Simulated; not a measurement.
# Ge₃N₄ seen along its three axes

Ge₃N₄ (space group P31c, No. 159), a = 8.165 Å and c = 5.903 Å. This is the relaxed structure, by LDA.

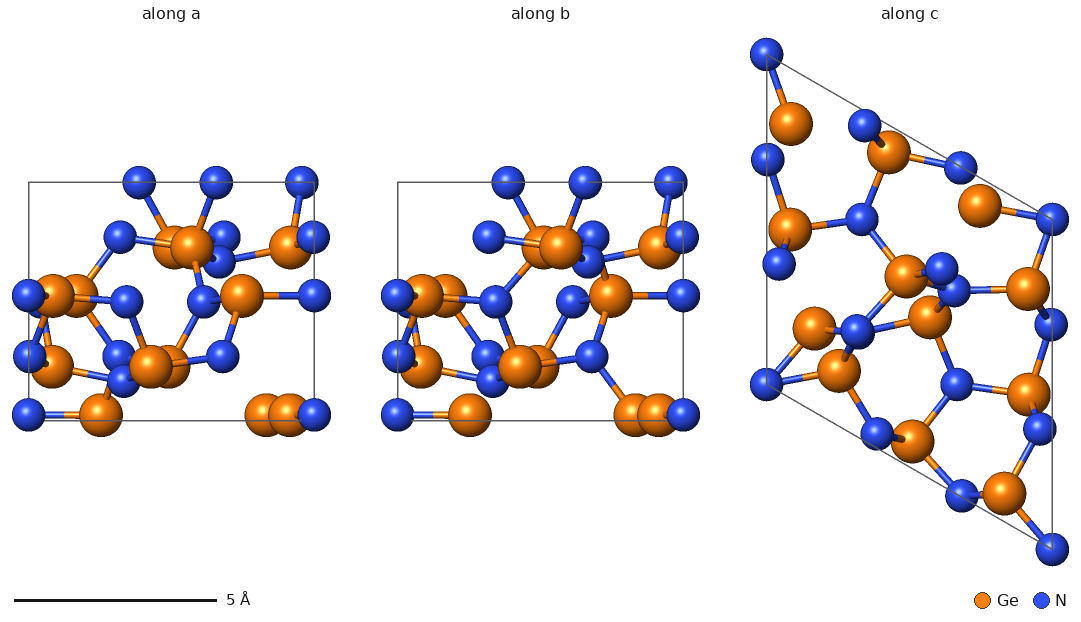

Down c the outline of the cell is a rhombus with angles of 60° and 120°, 8.16 Å on a side. The other two views show the cell's height c = 5.90 Å.

Whether Ge₃N₄ takes this structure at room conditions isn't tested here.

Run time: 1.7 min on 4 threads of Arm Neoverse V2, shared host (cell relaxation, LDA, Ge3N4, 28 atoms, k-mesh 4×4×5, cutoff 420 eV).
